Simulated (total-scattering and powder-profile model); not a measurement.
# Na₃AgO₂: how vibrations blur the distances

Na₃AgO₂ (space group Ibam, No. 72), a = 5.460 Å, b = 10.900 Å and c = 5.920 Å. G(r) was computed for neutrons from the same positions with three strengths of thermal motion, and cut at Q = 40 Å⁻¹.

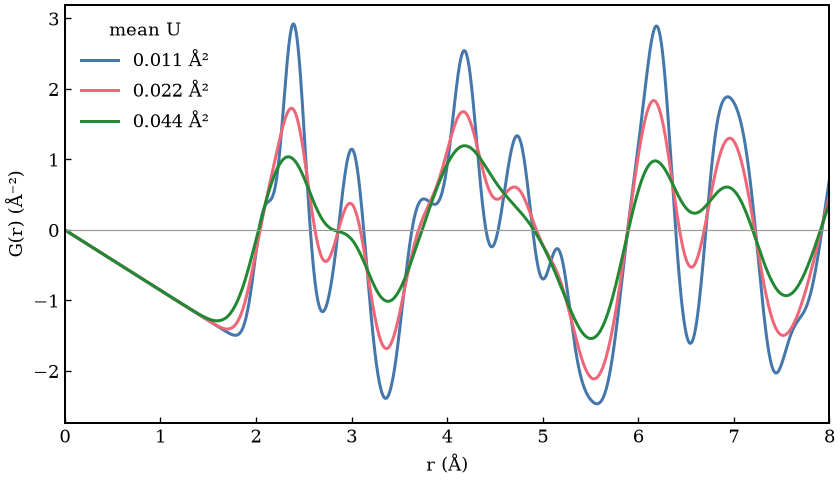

The highest peak shown, at 2.39 Å, sinks from 2.9 to 1.0 Å⁻² as the mean square displacement of the atoms (along one direction) goes from 0.011 to 0.044 Å². A pair's distance spreads by the displacements of both atoms, so its peak has the variance Uᵢ + Uⱼ; the number of pairs, and with it the area, stays. The model lets near neighbours move partly together, which keeps the first peaks sharper than the far ones.
